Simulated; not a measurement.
**SrP6: what a guessed cell relaxes into**

Where does this trial cell of SrP6 go when cell and atoms are let free?

Program: an electronic-structure code. Level of theory: DFT PBE, scalar-relativistic, plane waves, PAW. These are calculated values, not measurements.

### 1 The structure to begin with

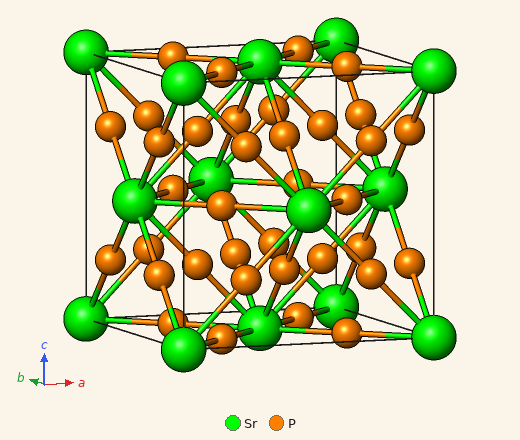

Start, viewed slightly off an axis; strontium green, phosphorus orange. Atoms on the faces are drawn again on the opposite ones. The cell drawn here is the conventional one.

As a file:

```
CELL_PARAMETERS angstrom
0.00000 4.28782 4.28782
4.28782 0.00000 4.28782
4.28782 4.28782 0.00000
ATOMIC_POSITIONS crystal
Sr 0.00000 0.00000 0.00000
P 0.50000 0.50000 0.00000
P 0.50000 0.00000 0.50000
P 0.00000 0.00000 0.50000
P 0.00000 0.50000 0.00000
P 0.00000 0.50000 0.50000
P 0.50000 0.00000 0.00000
```

Recipe of the guess: species swapped into a database cell of Zn6Mo (Fm-3m, No. 225), with P on the Zn sites and Sr on the Mo sites. Lengths come from tabulated atomic sizes and are only a guess.

### 2 Probe: one point on a coarse mesh

input.yaml reads:

```yaml
crystal:
  lattice:
    - [0.0, 4.2878163, 4.2878163]
    - [4.2878163, 0.0, 4.2878163]
    - [4.2878163, 4.2878163, 0.0]
  atoms:
    - { symbol: Sr, position: [0.0, 0.0, 0.0] }
    - { symbol: P, position: [0.5, 0.5, 0.0] }
    - { symbol: P, position: [0.5, 0.0, 0.5] }
    - { symbol: P, position: [0.0, 0.0, 0.5] }
    - { symbol: P, position: [0.0, 0.5, 0.0] }
    - { symbol: P, position: [0.0, 0.5, 0.5] }
    - { symbol: P, position: [0.5, 0.0, 0.0] }
basis:
  ecutwfc: 420
kpoints:
  mp_grid: { grid: [4, 4, 4] }
hamiltonian:
  xc: pbe
scf:
  occupations: { method: gaussian, width: 0.1 }
  lower_state_search: "off"
output:
  forces: true
  stress: true
  eigenvalues: true
```

Started as:

```console
$ dft run input.yaml --threads 1 --pin off --max-ram 2048MiB --backend cpu --events-out ev --progress --plain --runs-dir out
```

Standard output, shortened:

```text
Warning: RAYON_NUM_THREADS=1 ignored (pool sized by the plan → 1); use --threads N
[...]
Pseudopotentials: kind: paw
Pseudopotential: Sr, paw, valence charge 10, recommended cutoff 420 eV (normal), Sr.paw
Pseudopotential: P, paw, valence charge 5, recommended cutoff 420 eV (normal), P.paw
Functional definition: PBE
[...]
Crystal: 7 atoms, lattice volume = 157.666 Å³
Basis set: ecut = 420 eV, 3119 PW (Γ), exchange–correlation on 90×90×90 points (8 copies of the dense FFT grid, shifted against one another)
Bands: 27, of which v1, the nominal top of the filled ones, is band 20 counted from 1 (19 counted from 0)
Symmetry: 48 space group operations
Space group: Fm-3m (ITA 225), of the structure as read, at distance tolerance 5.4e-5 Å
[...]
E sigma→0 (E₀):  -8074.638608 eV
Entropy (-TS):   -0.011631 eV (-1.662 meV/atom)
Fermi energy:    6.339436 eV
[...]
--- Forces (eV/Å), atoms counted from 1 ---
  atom   1  Sr     0.00000000    -0.00000000     0.00000000
  atom   2  P      0.00000000    -0.00000000     0.00000000
  atom   3  P      0.00000000    -0.00000000     0.00000000
  atom   4  P      0.00000000    -0.00000000     0.00000000
  atom   5  P      0.00000000    -0.00000000    -0.00000000
  atom   6  P      0.00000000     0.00000000    -0.00000000
  atom   7  P      0.00000000    -0.00000000    -0.00000000
[...]
--- Stress (GPa, compression-positive) ---
       -8.320247       0.000000       0.000000
        0.000000      -8.320247      -0.000000
       -0.000000       0.000000      -8.320247
  P = ⅓ Tr σ = -8.3202 GPa (-83.202 kbar)
--- Band table (eV; the first three rows and the last of 8) ---
[... band rows left out ...]
[...]
```

It took 2.2 s on 1 thread of Arm Neoverse V2, shared host; peak memory 0.38 GiB.

The probe gives pressure -8.3 GPa, largest force 0.00 eV/Å, gap on this mesh none (metal). A cheap, loose relaxation comes first.

### 3 Coarse relaxation

Edit input.yaml of step 2 so:

```diff
@@ -26 +26,6 @@
   eigenvalues: true
+relax:
+  adjacent_minimum: "off"
+  f_tol: 0.04
+  max_steps: 70
+  cell: { stress_tol: 0.4 }
```

Started as:

```console
$ dft run input.yaml --threads 1 --pin off --max-ram 2048MiB --backend cpu --events-out ev --progress --plain --runs-dir out
```

Standard output:

```text
Warning: RAYON_NUM_THREADS=1 ignored (pool sized by the plan → 1); use --threads N
Engine: dft, aarch64-unknown-linux-gnu
[... 4 set-up lines as earlier in the session ...]
  parameter kappa = 0.804
  parameter beta = 0.06672455060314922
  exchange = pbe_x(kappa = kappa, mu = beta*pi^2/3)
  correlation = pbe_c(beta = beta)
Crystal: 7 atoms, lattice volume = 157.666 Å³
Basis set: ecut = 420 eV, 3119 PW (Γ), exchange–correlation on 90×90×90 points (8 copies of the dense FFT grid, shifted against one another)
Bands: 27, of which v1, the nominal top of the filled ones, is band 20 counted from 1 (19 counted from 0)
[... 2 set-up lines as earlier in the session ...]
k-points: 8 of 64
Non-local potential: Sr, projectors of the file, l = 0: 3, l = 1: 2, l = 2: 2
Non-local potential: P, projectors of the file, l = 0: 2, l = 1: 2, l = 2: 2
PAW form: soft (Blöchl's): semilocal exchange-correlation on the pseudo side does not see the compensation charge
PAW one-centre angular grid: Sr, 110 points (default); XC on 64 Gauss nodes
PAW one-centre angular grid: P, 110 points (default); XC on 64 Gauss nodes
Initial density: superposition of atomic densities (neutral atoms: chi_scale 0, normalization atom), corrected by the library's trained network
Initial wavefunctions: pseudopotential atomic-orbital guess
Functional: x = pbe(κ = 0.804, μ = 0.2195149727645171), c = pbe(β = 0.06672455060314922)
SCF iter   1: F=—  HF=-8074.641940 eV  |F-HF|=—  |Δ(HF+E_count)|=         —  Δρ=1.93e-3  dr2=4.43e-3  ethr=1.77e-3  ⟨swp⟩=11.8  Hψ=1502  notcnv=0
preconditioner: auto → LDOS  [insulator: Δε(μ)=0.263 eV  Ē_g=8.393 eV  σ=0.100 eV  W_gap=0.85  n_scr=26 (ndim 8)  ℏωp=18.2 eV  f_vac=0.016  D(μ)=2.31/eV (n_scr^D=14)  ε∞_Penn≈5.7  β→1.0]
SCF iter   2: F=—  HF=-8074.644495 eV  |F-HF|=—  |Δ(HF+E_count)|=   2.55e-3  Δρ=4.74e-4  dr2=5.52e-4  ethr=1.11e-5  ⟨swp⟩=2.6  Hψ=479  notcnv=0
SCF iter   3: F=—  HF=-8074.644358 eV  |F-HF|=—  |Δ(HF+E_count)|=   1.37e-4  Δρ=1.05e-4  dr2=1.75e-5  ethr=1.38e-6  ⟨swp⟩=2.0  Hψ=338  notcnv=0
SCF iter   4: F=—  HF=-8074.644424 eV  |F-HF|=—  |Δ(HF+E_count)|=   6.61e-5  Δρ=2.58e-5  dr2=1.56e-6  ethr=4.37e-8  ⟨swp⟩=2.5  Hψ=350  notcnv=0
iter 5 did not close the SCF: its close was put off for the readings that it lacked (scf_convergence_deferred on its scf_iter line)
SCF iter   5: F=-8074.644424 eV  HF=-8074.644424 eV  |F-HF|=2.93e-8  |Δ(HF+E_count)|=   1.63e-7  Δρ=5.04e-6  dr2=4.45e-8  ethr=3.91e-9  ⟨swp⟩=2.2  Hψ=375  notcnv=0
SCF iter   6: F=-8074.644424 eV  HF=-8074.644424 eV  |F-HF|=7.69e-10  |Δ(HF+E_count)|=   4.08e-8  Δρ=7.81e-7  dr2=9.29e-10  ethr=1.11e-10  ⟨swp⟩=8.8  Hψ=1364  notcnv=0
SCF 1 converged in 6 iterations: F = -8074.644424 eV  dr2 = 9.29e-10
relax step   1: F+E_penalty+E_count = -8074.64442384 eV  Δ(F+E_penalty+E_count) = +0.000e0 eV  max|allowed force component| = 2.244e-30 eV/Å  Δτ_max = 0.0000 Å  P = -8.320 GPa  Ω = 157.666 Å³  (6 SCF iters, dr2 threshold 1.00e-7 eV, accepted)
Crystal: 7 atoms, lattice volume = 135.713 Å³
Basis set: ecut = 420 eV, 2685 PW (Γ), exchange–correlation on 90×90×90 points (8 copies of the dense FFT grid, shifted against one another)
Initial density: handed on by an earlier stage of this run
Initial wavefunctions: those handed on with the density
iter 1 solved again at ethr=6.32e-4 eV; its pass at ethr=3.10e-3 eV (dr2=2.53e-1 eV) is discarded
SCF iter   1: F=—  HF=-8075.456381 eV  |F-HF|=—  |Δ(HF+E_count)|=         —  Δρ=7.10e-3  dr2=2.54e-1  ethr=6.32e-4  ⟨swp⟩=1.1  Hψ=1567  notcnv=0
preconditioner: auto → Resta (q_TF=auto, 2.226 Å⁻¹)  ε∞=5.7  [insulator: Δε(μ)=0.356 eV  Ē_g=9.085 eV  σ=0.100 eV  W_gap=0.90  n_scr=26 (ndim 8)  ℏωp=19.6 eV  f_vac=0.005  D(μ)=2.46/eV (n_scr^D=14)  ε∞_Penn≈5.7]
SCF iter   2: F=—  HF=-8075.391994 eV  |F-HF|=—  |Δ(HF+E_count)|=   6.44e-2  Δρ=3.49e-3  dr2=6.76e-2  ethr=6.32e-4  ⟨swp⟩=1.9  Hψ=263  notcnv=0
SCF iter   3: F=—  HF=-8075.371350 eV  |F-HF|=—  |Δ(HF+E_count)|=   2.06e-2  Δρ=1.04e-3  dr2=2.24e-3  ethr=1.69e-4  ⟨swp⟩=2.2  Hψ=372  notcnv=0
SCF iter   4: F=—  HF=-8075.371939 eV  |F-HF|=—  |Δ(HF+E_count)|=   5.88e-4  Δρ=1.97e-4  dr2=9.80e-5  ethr=5.59e-6  ⟨swp⟩=2.1  Hψ=326  notcnv=0
SCF iter   5: F=—  HF=-8075.372193 eV  |F-HF|=—  |Δ(HF+E_count)|=   2.54e-4  Δρ=5.69e-5  dr2=1.06e-5  ethr=2.45e-7  ⟨swp⟩=2.0  Hψ=337  notcnv=0
SCF iter   6: F=-8075.372222 eV  HF=-8075.372222 eV  |F-HF|=5.47e-7  |Δ(HF+E_count)|=   2.90e-5  Δρ=9.00e-6  dr2=1.06e-7  ethr=1.75e-9  ⟨swp⟩=7.5  Hψ=1368  notcnv=0
SCF 2 converged in 6 iterations: F = -8075.372222 eV  dr2 = 1.06e-7
relax step   2: F+E_penalty+E_count = -8075.37222223 eV  Δ(F+E_penalty+E_count) = -7.278e-1 eV  max|allowed force component| = 1.536e-29 eV/Å  Δτ_max = 0.0000 Å  P = -1.299 GPa  Ω = 135.713 Å³  energy of the carried Pulay correction = +1.846e-3 eV  (6 SCF iters, dr2 threshold 7.00e-7 eV, accepted)
Crystal: 7 atoms, lattice volume = 132.309 Å³
Basis set: ecut = 420 eV, 2637 PW (Γ), exchange–correlation on 90×90×90 points (8 copies of the dense FFT grid, shifted against one another)
iter 1 solved again at ethr=1.90e-5 eV; its pass at ethr=3.10e-3 eV (dr2=7.59e-3 eV) is discarded
SCF iter   1: F=—  HF=-8075.384842 eV  |F-HF|=—  |Δ(HF+E_count)|=         —  Δρ=1.27e-3  dr2=7.70e-3  ethr=1.90e-5  ⟨swp⟩=1.9  Hψ=1324  notcnv=0
preconditioner: auto → Resta (q_TF=auto, 2.235 Å⁻¹)  ε∞=5.8  [insulator: Δε(μ)=0.388 eV  Ē_g=9.105 eV  σ=0.100 eV  W_gap=0.80  n_scr=26 (ndim 8)  ℏωp=19.9 eV  f_vac=0.008  D(μ)=2.14/eV (n_scr^D=14)  ε∞_Penn≈5.8]
SCF iter   2: F=—  HF=-8075.382903 eV  |F-HF|=—  |Δ(HF+E_count)|=   1.94e-3  Δρ=6.56e-4  dr2=2.25e-3  ethr=1.90e-5  ⟨swp⟩=1.5  Hψ=249  notcnv=0
SCF iter   3: F=—  HF=-8075.382198 eV  |F-HF|=—  |Δ(HF+E_count)|=   7.04e-4  Δρ=1.94e-4  dr2=7.55e-5  ethr=5.62e-6  ⟨swp⟩=2.1  Hψ=341  notcnv=0
SCF iter   4: F=—  HF=-8075.382299 eV  |F-HF|=—  |Δ(HF+E_count)|=   1.00e-4  Δρ=3.99e-5  dr2=3.59e-6  ethr=1.89e-7  ⟨swp⟩=2.2  Hψ=306  notcnv=0
iter 5 did not close the SCF: its close was put off for the readings that it lacked (scf_convergence_deferred on its scf_iter line)
SCF iter   5: F=-8075.382307 eV  HF=-8075.382306 eV  |F-HF|=9.82e-7  |Δ(HF+E_count)|=   7.06e-6  Δρ=1.23e-5  dr2=4.55e-7  ethr=8.99e-9  ⟨swp⟩=2.2  Hψ=358  notcnv=0
SCF iter   6: F=-8075.382307 eV  HF=-8075.382307 eV  |F-HF|=1.89e-8  |Δ(HF+E_count)|=   1.23e-6  Δρ=1.83e-6  dr2=4.28e-9  ethr=1.14e-9  ⟨swp⟩=5.9  Hψ=1226  notcnv=0
the search or the solves at the SCF's close seem to have found levels that the self-consistency loop had missed (the run counts 1). By its estimate they hold under 1e-12 electrons; where the run keeps them, the occupations were computed again with them
SCF 3 converged in 6 iterations: F = -8075.382307 eV  dr2 = 4.28e-9
relax step   3: F+E_penalty+E_count = -8075.38230689 eV  Δ(F+E_penalty+E_count) = -1.008e-2 eV  max|allowed force component| = 5.733e-30 eV/Å  Δτ_max = 0.0000 Å  P = +0.416 GPa  Ω = 132.309 Å³  energy of the carried Pulay correction = +2.158e-3 eV  (6 SCF iters, dr2 threshold 7.00e-7 eV, accepted)
Crystal: 7 atoms, lattice volume = 133.119 Å³
iter 1 solved again at ethr=1.00e-6 eV; its pass at ethr=3.10e-3 eV (dr2=4.01e-4 eV) is discarded
SCF iter   1: F=—  HF=-8075.383399 eV  |F-HF|=—  |Δ(HF+E_count)|=         —  Δρ=3.02e-4  dr2=4.42e-4  ethr=1.00e-6  ⟨swp⟩=2.2  Hψ=1226  notcnv=0  defer=1
preconditioner: auto → Resta (q_TF=auto, 2.233 Å⁻¹)  ε∞=5.8  [insulator: Δε(μ)=0.380 eV  Ē_g=9.058 eV  σ=0.100 eV  W_gap=0.78  n_scr=26 (ndim 8)  ℏωp=19.8 eV  f_vac=0.010  D(μ)=1.95/eV (n_scr^D=14)  ε∞_Penn≈5.8]
SCF iter   2: F=—  HF=-8075.383288 eV  |F-HF|=—  |Δ(HF+E_count)|=   1.12e-4  Δρ=1.63e-4  dr2=1.40e-4  ethr=1.00e-6  ⟨swp⟩=1.8  Hψ=251  notcnv=0
SCF iter   3: F=—  HF=-8075.383245 eV  |F-HF|=—  |Δ(HF+E_count)|=   4.22e-5  Δρ=5.02e-5  dr2=4.29e-6  ethr=3.50e-7  ⟨swp⟩=2.0  Hψ=341  notcnv=0
SCF iter   4: F=—  HF=-8075.383247 eV  |F-HF|=—  |Δ(HF+E_count)|=   2.01e-6  Δρ=1.40e-5  dr2=6.21e-7  ethr=1.07e-8  ⟨swp⟩=2.6  Hψ=383  notcnv=0
iter 5 did not close the SCF: its close was put off for the readings that it lacked (scf_convergence_deferred on its scf_iter line)
SCF iter   5: F=-8075.383248 eV  HF=-8075.383248 eV  |F-HF|=5.04e-8  |Δ(HF+E_count)|=   2.77e-7  Δρ=4.03e-6  dr2=5.15e-8  ethr=1.55e-9  ⟨swp⟩=2.0  Hψ=345  notcnv=0
SCF iter   6: F=-8075.383248 eV  HF=-8075.383248 eV  |F-HF|=2.63e-9  |Δ(HF+E_count)|=   7.89e-8  Δρ=6.43e-7  dr2=9.89e-10  ethr=1.29e-10  ⟨swp⟩=12.0  Hψ=999  notcnv=0
the search or the solves at the SCF's close seem to have found levels that the self-consistency loop had missed (the run counts 1). By its estimate they hold under 1e-12 electrons; where the run keeps them, the occupations were computed again with them
SCF 4 converged in 6 iterations: F = -8075.383248 eV  dr2 = 9.89e-10
relax step   4: F+E_penalty+E_count = -8075.38324773 eV  Δ(F+E_penalty+E_count) = -9.408e-4 eV  max|allowed force component| = 2.709e-30 eV/Å  Δτ_max = 0.0000 Å  P = -0.012 GPa  Ω = 133.119 Å³  energy of the carried Pulay correction = +2.083e-3 eV  (6 SCF iters, dr2 threshold 4.33e-7 eV, accepted)
Basis set: ecut = 420 eV, 2637 PW (Γ), exchange–correlation on 80×80×80 points (8 copies of the dense FFT grid, shifted against one another)
Initial wavefunctions: pseudopotential atomic-orbital guess (no wavefunctions were taken with the density)
iter 1 solved again at ethr=4.85e-7 eV; its pass at ethr=3.10e-3 eV (dr2=1.94e-4 eV) is discarded
SCF iter   1: F=—  HF=-8075.382375 eV  |F-HF|=—  |Δ(HF+E_count)|=         —  Δρ=4.37e-5  dr2=2.18e-7  ethr=4.85e-7  ⟨swp⟩=4.4  Hψ=2123  notcnv=0
eigensolver tolerance schedule: the retry pair's looser diagonalisation over-reported the residual by 890.89 of it (diagonalisation noise at 0.16 of the residual, at the tolerance the schedule requests for it); recorded, not acted on — ethr = c·dr2/N_el stays at c = 1.0e-1
preconditioner: auto → Resta (q_TF=auto, 2.233 Å⁻¹)  ε∞=5.8  [insulator: Δε(μ)=0.380 eV  Ē_g=9.062 eV  σ=0.100 eV  W_gap=0.78  n_scr=26 (ndim 8)  ℏωp=19.8 eV  f_vac=0.010  D(μ)=1.98/eV (n_scr^D=14)  ε∞_Penn≈5.8]
SCF iter   2: F=—  HF=-8075.382374 eV  |F-HF|=—  |Δ(HF+E_count)|=   1.66e-6  Δρ=2.30e-5  dr2=6.03e-8  ethr=5.44e-10  ⟨swp⟩=3.1  Hψ=479  notcnv=0
iter 3 did not close the SCF: its close was put off for the readings that it lacked (scf_convergence_deferred on its scf_iter line)
SCF iter   3: F=-8075.382375 eV  HF=-8075.382375 eV  |F-HF|=3.49e-10  |Δ(HF+E_count)|=   9.44e-7  Δρ=6.55e-7  dr2=4.00e-10  ethr=1.51e-10  ⟨swp⟩=2.0  Hψ=357  notcnv=0
iter 4 did not close the SCF: its close was put off for the readings that it lacked (scf_convergence_deferred on its scf_iter line)
SCF iter   4: F=-8075.382375 eV  HF=-8075.382375 eV  |F-HF|=1.22e-10  |Δ(HF+E_count)|=  3.67e-10  Δρ=2.67e-7  dr2=1.13e-10  ethr=1.00e-12  ⟨swp⟩=2.4  Hψ=383  notcnv=0
iter 5 did not close the SCF: its close was put off for the readings that it lacked (scf_convergence_deferred on its scf_iter line)
SCF iter   5: F=-8075.382375 eV  HF=-8075.382375 eV  |F-HF|=1.36e-11  |Δ(HF+E_count)|=  1.52e-10  Δρ=5.67e-8  dr2=7.96e-12  ethr=1.00e-12  ⟨swp⟩=2.2  Hψ=319  notcnv=0
SCF iter   6: F=-8075.382375 eV  HF=-8075.382375 eV  |F-HF|=2.73e-12  |Δ(HF+E_count)|=  1.82e-11  Δρ=2.19e-8  dr2=6.14e-13  ethr=1.00e-12  ⟨swp⟩=3.9  Hψ=770  notcnv=0
SCF 5 converged in 6 iterations: F = -8075.382375 eV  dr2 = 6.14e-13
relax step   5: F+E_penalty+E_count = -8075.38237476 eV  Δ(F+E_penalty+E_count) = +8.730e-4 eV  max|allowed force component| = 3.019e-30 eV/Å  Δτ_max = 0.0000 Å  P = -0.022 GPa  Ω = 133.119 Å³  stress off target by 2.19e-2 GPa  SCF on the basis re-selected at this cell (its energy is not comparable with the rows above)  (6 SCF iters)
basis re-selected at this cell: Δ(F+E_penalty+E_count) = +8.730e-4 eV, ΔP = -0.010 GPa vs the last step (what re-selecting the basis moved, of the pressure what is left beyond the Pulay correction that the steps carried, after the strain that the cell walked since its last selection, with what the two solves' SCF thresholds leave and, on support functions, any second-order correction that the steps lacked; it is no measure of the basis error at this ecutwfc). The dense FFT grid was sized anew with the basis: this SCF ran on 40×40×40 points, the steps before it on 45×45×45, so part of this shift can come from that change (see relax.cell in the input reference). This SCF's stress stands 2.19e-2 GPa from its target on what of the cell is left free (relax.cell.stress_tol is 4.00e-1 GPa) and its largest allowed force component is 3.02e-30 eV/Å (relax.f_tol is 4.00e-2 eV/Å): within both
SCF converged after 6 iterations
Free energy (F): -8075.382375 eV
Harris-Foulkes:  -8075.382375 eV  (|F-HF|=2.73e-12)
Internal energy: -8075.372485 eV  (E = F + TS)
E sigma→0 (E₀):  -8075.377430 eV
Entropy (-TS):   -0.009890 eV (-1.413 meV/atom)
Fermi energy:    8.532546 eV
--- Per-component energies (eV) ---
  E_band       = -0.611636
  E_kinetic    = 656.594400
  E_local      = -954.075780  (includes V_loc(G=0)·N_el)
  E_nonlocal   = 404.599383
  E_hartree    = 249.339151
  E_xc         = -537.490186
  E_vxc        = -521.078363  (∫ρ·V_xc dr)
  E_paw        = -6110.029459  (= ΣΔE_a)
  E_vpaw       = -85.329605  (= ΣTr[D̂ρ^β])
  E_aug_tail   = 0.000020  (compensation charges beyond the density's cutoff)
  E_ewald      = -1784.310013
  E_smearing   = -0.009890  (= −TS)
  E_closure    = -0.000000  (closes the sum)
  Σ components = -8075.382375   (vs F -8075.382375, Δ=0.00e0)
--- Forces (eV/Å), atoms counted from 1 ---
  atom   1  Sr    -0.00000000     0.00000000    -0.00000000
  atom   2  P      0.00000000    -0.00000000    -0.00000000
  atom   3  P      0.00000000     0.00000000     0.00000000
  atom   4  P      0.00000000     0.00000000    -0.00000000
  atom   5  P      0.00000000     0.00000000    -0.00000000
  atom   6  P      0.00000000    -0.00000000     0.00000000
  atom   7  P      0.00000000     0.00000000     0.00000000
  max |Σ_I F_I| component: 1.12e-29 eV/Å
--- Stress (GPa, compression-positive) ---
       -0.021863      -0.000000       0.000000
        0.000000      -0.021863       0.000000
        0.000000       0.000000      -0.021863
  P = ⅓ Tr σ = -0.0219 GPa (-0.219 kbar)
--- Band table (eV; the first three rows and the last of 8) ---
  k-point 0: bands = ["-25.2018", "-7.7036", "-7.7036", "-7.7036", "-5.0841", "-1.4037", "-1.4037", "-1.4037", "0.7706", "0.7706", "1.6329", "4.0656", "4.0656", "4.0656", "4.5734", "4.5734", "4.5734", "9.2073", "9.2073", "9.2073", "10.6806", "11.7208", "12.3554", "12.3554", "12.3554", "12.6735", "12.6735"]
  k-point 1: bands = ["-25.2012", "-7.8276", "-7.7214", "-7.7214", "-4.6079", "-2.2003", "-1.1726", "-1.1726", "0.2632", "0.2632", "2.5094", "3.7455", "4.5696", "4.6410", "4.6410", "5.3955", "5.3955", "7.6828", "7.6828", "9.5172", "10.0827", "10.8481", "10.8481", "11.7206", "11.9258", "12.0267", "12.0267"]
  k-point 2: bands = ["-25.2006", "-7.9323", "-7.7389", "-7.7389", "-3.8163", "-3.1381", "-0.7647", "-0.7647", "-0.3162", "-0.3162", "2.8528", "3.1791", "5.2924", "5.2924", "6.1576", "6.1576", "6.7543", "6.9563", "7.6635", "7.6635", "8.2064", "8.2064", "10.1499", "10.8907", "11.8055", "11.8055", "12.3702"]
  k-point 7: bands = ["-25.2001", "-7.8608", "-7.8608", "-7.7881", "-2.9383", "-2.9383", "-2.0702", "-1.6975", "-0.0317", "-0.0317", "4.3778", "4.6183", "4.8435", "5.4368", "5.4368", "5.7321", "6.9649", "6.9649", "7.4420", "7.8241", "8.6858", "8.6858", "8.8510", "9.4291", "10.2187", "10.8437", "10.8437"]
--- Relaxed structure (4 steps of the walk, 4 accepted, 1 SCFs on fresh bases) ---
  F+E_penalty+E_count = -8075.38237476 eV   max|allowed force component| = 3.019e-30 eV/Å   (the final SCF, on the basis selected at the relaxed cell)
  cell:  # Å, volume = 133.1192 Å³
    - [-1.1464587074015077e-33, 4.052629058320031, 4.052629058320031]
    - [4.052629058320031, 2.802454618092573e-34, 4.052629058320031]
    - [4.052629058320031, 4.052629058320031, -1.8343339318424123e-33]
  atoms:
    - { symbol: Sr, position: [-3.484023772403117e-36, 3.6845431262261105e-36, -7.770124961429982e-37] }
    - { symbol: P, position: [0.5, 0.5, 0.0] }
    - { symbol: P, position: [0.5, 0.0, 0.5] }
    - { symbol: P, position: [-1.1212101704719089e-34, -1.1212101704719089e-34, 0.5] }
    - { symbol: P, position: [0.0, 0.5, 0.0] }
    - { symbol: P, position: [0.0, 0.5, 0.5] }
    - { symbol: P, position: [0.5, 0.0, 0.0] }
```

It took 11 s on 1 thread of Arm Neoverse V2, shared host; peak memory 0.4 GiB.

Step by step:

| step | energy from step 1 (eV/cell) | largest force component (eV/Å) | pressure (GPa) | volume (Å³) |
| --- | --- | --- | --- | --- |
| 1 | 0.0000 | 0.0000 | -8.32 | 157.67 |
| 2 | -0.7278 | 0.0000 | -1.30 | 135.71 |
| 3 | -0.7379 | 0.0000 | 0.42 | 132.31 |
| 4 | -0.7388 | 0.0000 | -0.01 | 133.12 |
| 5 | -0.7380 | 0.0000 | -0.02 | 133.12 |

Step 1 is the start. Step 5 repeats the geometry before it on a plane-wave basis chosen anew for that cell, so its energy need not be comparable with the rows above.

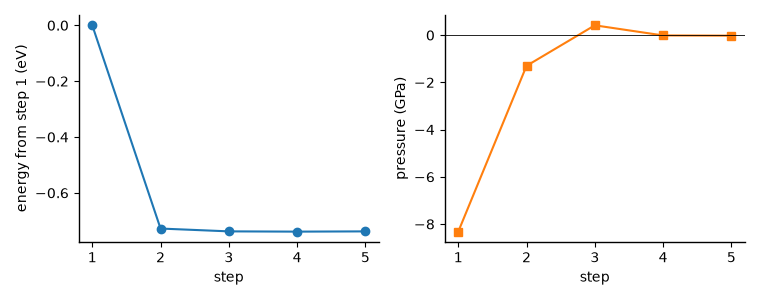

Energy and pressure along the relaxation.

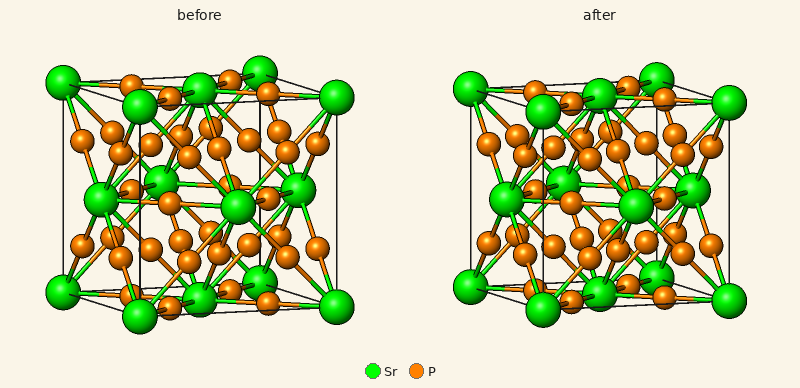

Before and after, at one scale.

Lengths and angles in the start's conventional setting:

|  | before | after | change |
| --- | --- | --- | --- |
| a (Å) | 8.576 | 8.105 | -5.5 % |
| b (Å) | 8.576 | 8.105 | -5.5 % |
| c (Å) | 8.576 | 8.105 | -5.5 % |
| volume (Å³/atom) | 22.52 | 19.02 | -15.6 % |
| shortest distance (Å) | 3.032 | 2.866 | -5.5 % |
| space group (0.01 Å) | Fm-3m | Fm-3m | same |

Forces and stress were held to the start's 48 operations: a distortion of lower symmetry was not tested.

(Part 1 of 2 ends here.)
